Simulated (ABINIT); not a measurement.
# Bands of BN along high-symmetry lines

BN, hexagonal, space group P6̄m2 (No. 187), with a = 2.510 Å and c = 6.690 Å. The plot shows bands calculated in ABINIT with the PBEsol functional (a plane-wave cutoff of 980 eV). Dots are the computed points. Zero is the top of the valence band.

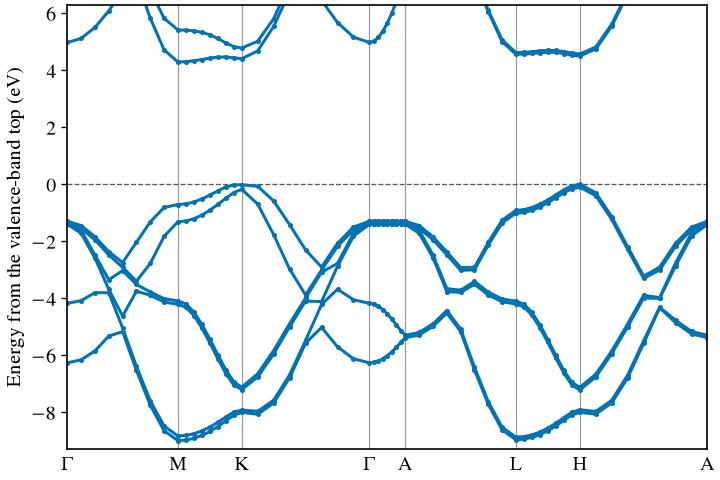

On the lines shown, the highest filled state is at H, the lowest empty one at M. The gap between them is 4.29 eV and indirect; the smallest vertical gap is 4.43 eV, at K. The uppermost set of filled bands, six in number, spans 9.0 eV on these lines. PBEsol as a rule gives too small a gap, so the measured one is probably larger.

```
point  highest filled (eV)  lowest empty (eV)  difference (eV)
    Γ                −1.30               4.97             6.27
    M                −0.72               4.29             5.00
    K                −0.02               4.40             4.43
    A                −1.30               7.29             8.59
    L                −0.92               4.56             5.48
    H                 0.00               4.50             4.50
```

Some of these levels lie outside the frame of the plot.

Wall times in the study that this comes from, which may hold more runs than are used here (ABINIT, PBEsol, BN, 4 atoms, cutoff 36 Ha), all on 4 MPI ranks of Arm Neoverse V1, shared host:

| run | k-mesh | wall time |
| --- | --- | --- |
| SCF | 9×9×4 | 15 s |
| bands | – | 20 s |

Each time is that of one step. Some steps read the files of earlier runs, which need not all be listed here.
